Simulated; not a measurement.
## Run report: LaRhSi3, single-point calculation

The run: single-point calculation of LaRhSi3 (I4mm, 5 atoms in the cell). Method and program: DFT r2SCAN, scalar-relativistic, plane waves, PAW, no spin polarisation.

The structure derives from a Materials Project entry. It belongs to a series of runs on one base structure; here: states of the whole zone by energy, transport at constant relaxation time. Figures and captions count atoms from 1; the log counts them from 0 in places.

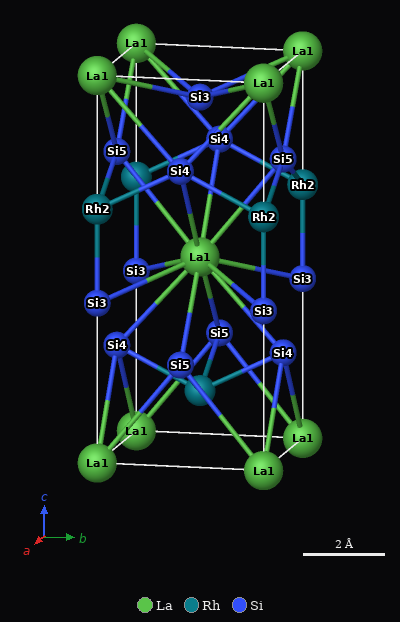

Fig. 1: The structure (ball-and-stick view of the cell 2 times as large as that of the calculation, set on its symmetry axes, seen slightly off an axis; atoms are numbered from 1 in the order of the input).

### Input
```yaml
crystal:
  lattice:
    - [-2.1348677852, 2.1348677852, 4.9346315277]
    - [2.1348677852, -2.1348677852, 4.9346315277]
    - [2.1348677852, 2.1348677852, -4.9346315277]
  atoms:
    - { symbol: La, position: [0.99949889, 0.99949889, 0.0] }
    - { symbol: Rh, position: [0.65453058, 0.65453058, 0.0] }
    - { symbol: Si, position: [0.41193168, 0.41193168, 0.0] }
    - { symbol: Si, position: [0.26201892, 0.76201892, 0.5] }
    - { symbol: Si, position: [0.76201892, 0.26201892, 0.5] }
basis:
  ecutwfc: 500
  ecutrho_ratio: 4
kpoints:
  mp_grid: { grid: [10, 10, 10] }
hamiltonian:
  xc: r2scan
scf:
  occupations: { method: gaussian, width: 0.05 }
output:
  forces: true
  stress: true
  eigenvalues: true
  states_by_energy: { minimum_broadening: 0.05 }
```

Command:
```bash
dft run input.yaml --threads 8 --pin off --max-ram 15360MiB --backend cpu --events-out ev --progress --plain --runs-dir out
```

### Output
```
Engine: dft, x86_64-unknown-linux-gnu
Pseudopotentials: kind: paw
Pseudopotential: La, paw, valence charge 11, recommended cutoff 500 eV (meta_gga), La.paw
Pseudopotential: Rh, paw, valence charge 17, recommended cutoff 500 eV (meta_gga), Rh.paw
Pseudopotential: Si, paw, valence charge 4, recommended cutoff 500 eV (meta_gga), Si.paw
Functional definition: r2SCAN
  parameter k0 = 0.174
  parameter k1 = 0.065
  parameter a1 = 4.9479
  exchange = r2scan_x(k0 = k0, k1 = k1, a1 = a1)
  correlation = r2scan_c
Crystal: 5 atoms, lattice volume = 89.961 Å³
Basis set: ecut = 500 eV, 2273 PW (Γ), exchange–correlation on 180×180×180 points (64 copies of the dense FFT grid, shifted against one another)
Bands: 25, of which v1, the nominal top of the filled ones, is band 20 counted from 1 (19 counted from 0)
Symmetry: 8 space group operations
Space group: I4mm (ITA 107), of the structure as read, at distance tolerance 4.5e-5 Å
k-points: 102 of 1000 (time reversal used)
Non-local potential: La, projectors of the file, l = 0: 3, l = 1: 2, l = 2: 2, l = 3: 3
Non-local potential: Rh, projectors of the file, l = 0: 3, l = 1: 2, l = 2: 2, l = 3: 1
Non-local potential: Si, projectors of the file, l = 0: 2, l = 1: 2, l = 2: 2
PAW form: soft (Blöchl's): semilocal exchange-correlation on the pseudo side does not see the compensation charge
PAW frozen core: La, regenerated for the run's functional (the file was generated under x = pbe(κ = 0.804, μ = 0.2195149727645171), c = pbe(β = 0.06672455060314922))
PAW frozen core: Rh, regenerated for the run's functional (the file was generated under x = pbe(κ = 0.804, μ = 0.2195149727645171), c = pbe(β = 0.06672455060314922))
PAW frozen core: Si, regenerated for the run's functional (the file was generated under x = pbe(κ = 0.804, μ = 0.2195149727645171), c = pbe(β = 0.06672455060314922))
PAW one-centre angular grid: La, 974 points (default); XC on 160 Gauss nodes
PAW one-centre angular grid: Rh, 590 points (default); XC on 160 Gauss nodes
PAW one-centre angular grid: Si, 302 points (default); XC on 160 Gauss nodes
Initial density: superposition of atomic densities (neutral atoms: chi_scale 0, normalization atom), corrected by the library's trained network
Initial wavefunctions: pseudopotential atomic-orbital guess
Functional: x = r2scan, c = r2scan; τ floored in thin density (d = 2e-4 eV/Å³)
SCF iter   1: F=—  HF=-14601.392812 eV  |F-HF|=—  |Δ(HF+E_count)|=         —  Δρ=9.16e-3  dr2=1.46e-1  dr2_τ=4.09e-2  ethr=1.77e-3  ⟨swp⟩=6.0  Hψ=12287  notcnv=0
preconditioner: auto → Kerker (q_TF=auto, 2.384 Å⁻¹)  [metal: Δε(μ)=0.028 eV  Ē_g=9.091 eV  σ=0.050 eV  W_gap=0.31  n_scr=14 (ndim 8)  ℏωp=21.4 eV  f_vac=0.000  D(μ)=1.89/eV (n_scr^D=10)]
SCF iter   2: F=—  HF=-14601.473280 eV  |F-HF|=—  |Δ(HF+E_count)|=   8.05e-2  Δρ=5.77e-3  dr2=3.03e-2  dr2_τ=4.21e-3  ethr=3.65e-4  ⟨swp⟩=3.6  Hψ=5699  notcnv=0  defer=77
SCF iter   3: F=—  HF=-14601.471317 eV  |F-HF|=—  |Δ(HF+E_count)|=   1.96e-3  Δρ=2.63e-3  dr2=1.17e-2  dr2_τ=1.98e-4  ethr=7.56e-5  ⟨swp⟩=3.9  Hψ=4956  notcnv=0  defer=77
SCF iter   4: F=—  HF=-14601.470468 eV  |F-HF|=—  |Δ(HF+E_count)|=   8.49e-4  Δρ=6.93e-4  dr2=4.57e-4  dr2_τ=2.30e-5  ethr=2.92e-5  ⟨swp⟩=3.2  Hψ=4679  notcnv=0  defer=77
SCF iter   5: F=—  HF=-14601.470578 eV  |F-HF|=—  |Δ(HF+E_count)|=   1.11e-4  Δρ=2.22e-4  dr2=9.61e-5  dr2_τ=2.32e-6  ethr=1.14e-6  ⟨swp⟩=2.1  Hψ=4539  notcnv=0  defer=78
SCF iter   6: F=—  HF=-14601.470573 eV  |F-HF|=—  |Δ(HF+E_count)|=   5.02e-6  Δρ=5.87e-5  dr2=4.30e-6  dr2_τ=1.76e-7  ethr=2.40e-7  ⟨swp⟩=2.0  Hψ=4090  notcnv=0  defer=77
SCF iter   7: F=—  HF=-14601.470574 eV  |F-HF|=—  |Δ(HF+E_count)|=   9.73e-7  Δρ=1.87e-5  dr2=6.33e-7  dr2_τ=1.47e-8  ethr=1.08e-8  ⟨swp⟩=2.1  Hψ=3957  notcnv=0  defer=77
SCF iter   8: F=-14601.470574 eV  HF=-14601.470574 eV  |F-HF|=2.81e-8  |Δ(HF+E_count)|=   2.70e-8  Δρ=5.22e-6  dr2=6.00e-8  dr2_τ=5.95e-10  ethr=2.50e-10  ⟨swp⟩=10.5  Hψ=12325  notcnv=0
SCF 1 converged in 8 iterations: F = -14601.470574 eV  dr2 = 6.00e-8
  greatest PAW one-centre occupation: 1.000 electrons in one spin orbital (limit 2), on the Rh atom at site 1 (counted from 0), in its partial waves of l = 1
NSCF: frozen V_eff on 8 k-points
SCF converged after 8 iterations
Free energy (F): -14601.470574 eV
Harris-Foulkes:  -14601.470574 eV  (|F-HF|=2.81e-8)
Internal energy: -14601.468301 eV  (E = F + TS)
E sigma→0 (E₀):  -14601.469438 eV
Entropy (-TS):   -0.002273 eV (-0.455 meV/atom)
Fermi energy:    13.025435 eV
--- Per-component energies (eV) ---
  E_band       = -207.626192
  E_kinetic    = 893.130124
  E_local      = -3068.355263  (includes V_loc(G=0)·N_el)
  E_nonlocal   = 521.095185
  E_hartree    = 1193.136006
  E_xc         = -507.874510
  E_vxc        = -631.307785  (∫ρ·V_xc dr)
  E_paw        = -10599.886350  (= ΣΔE_a)
  E_vpaw       = -344.724722  (= ΣTr[D̂ρ^β])
  E_aug_tail   = 0.000685  (compensation charges beyond the density's cutoff)
  E_vtau       = 36.265086  (kinetic-family band-sum trace: ∫τ·v_τ [+ j·A + Jᵃ·Aᵃ] dr)
  E_ewald      = -3032.183432
  E_core_change = -0.530746  (= ΣΔE_core)
  E_smearing   = -0.002273  (= −TS)
  E_closure    = -0.000000  (closes the sum)
  Σ components = -14601.470574   (vs F -14601.470574, Δ=0.00e0)
--- Forces (eV/Å), atoms counted from 1 ---
  atom   1  La    -0.00000000     0.00000000     0.01658823
  atom   2  Rh    -0.00000000     0.00000000    -0.00233904
  atom   3  Si     0.00000000    -0.00000000    -0.03885604
  atom   4  Si    -0.00000000     0.00000000     0.01230761
  atom   5  Si     0.00000000    -0.00000000     0.01230761
  max |Σ_I F_I| component: 8.37e-6 eV/Å
--- Stress (GPa, compression-positive) ---
        0.131954       0.000000       0.000000
        0.000000       0.131954      -0.000000
        0.000000       0.000000      -0.029032
  P = ⅓ Tr σ = 0.0783 GPa (0.783 kbar)
--- Band table (eV; the first three rows and the last of 102) ---
  k-point 0: bands = ["-67.9945", "-35.1294", "-35.1294", "-35.1064", "-20.5327", "-4.0859", "-3.8187", "-3.8187", "0.8058", "6.2060", "6.3880", "7.7246", "7.7246", "9.2324", "9.6220", "9.8487", "10.3265", "11.1897", "11.1897", "13.2362", "13.2362", "14.3378", "14.6166", "15.4170", "15.5834"]
  k-point 1: bands = ["-67.9945", "-35.1296", "-35.1296", "-35.1063", "-20.5291", "-4.0778", "-3.8678", "-3.8474", "1.0081", "5.9607", "6.1923", "7.5490", "7.9362", "9.4574", "9.7562", "9.9927", "10.1812", "11.3393", "11.4223", "12.2707", "12.9330", "14.4801", "14.9581", "15.5294", "15.5484"]
  k-point 2: bands = ["-67.9944", "-35.1302", "-35.1302", "-35.1062", "-20.5197", "-4.0640", "-3.9666", "-3.9215", "1.5494", "5.2535", "6.0213", "7.5090", "8.3014", "9.2805", "9.5742", "10.0446", "10.4470", "10.9726", "11.6065", "11.9430", "12.9812", "14.7712", "15.3870", "15.4824", "15.4976"]
  k-point 101: bands = ["-67.9945", "-35.1294", "-35.1294", "-35.1065", "-20.5300", "-4.2762", "-3.8258", "-3.8258", "1.7362", "4.8975", "6.0723", "8.1648", "8.1648", "8.3784", "9.9166", "10.3941", "10.3941", "10.6410", "12.8536", "13.8924", "13.8924", "14.6388", "14.8494", "15.2370", "15.4322"]
```

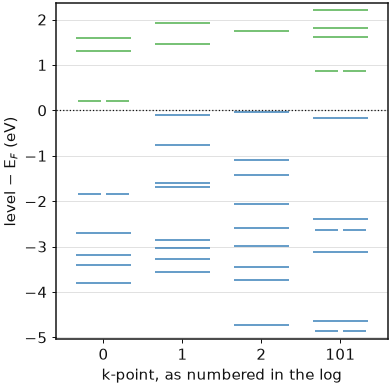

Fig. 2: Kohn–Sham levels near the Fermi level (dotted) at the few k-points that the log prints; levels within 0.02 eV of each other stand side by side. The system is metallic on the full mesh.

### Key numbers

- outcome: converged
- space group (tolerance 0.01 Å): I4mm (107)
- electrons treated: 40
- free energy: −14601.4706 eV
- Fermi energy: 13.025 eV
- gap on the k-point mesh: none (metallic)
- pressure: 0.08 GPa
- largest force (length of the vector): 0.039 eV/Å
- hardware: 8 threads of Intel Xeon @ 2.50GHz (Skylake/Cascade Lake), 189 GiB of memory available, shared host
- wall time: 16 min (CPU time 2 h)
- peak memory: 2 GiB
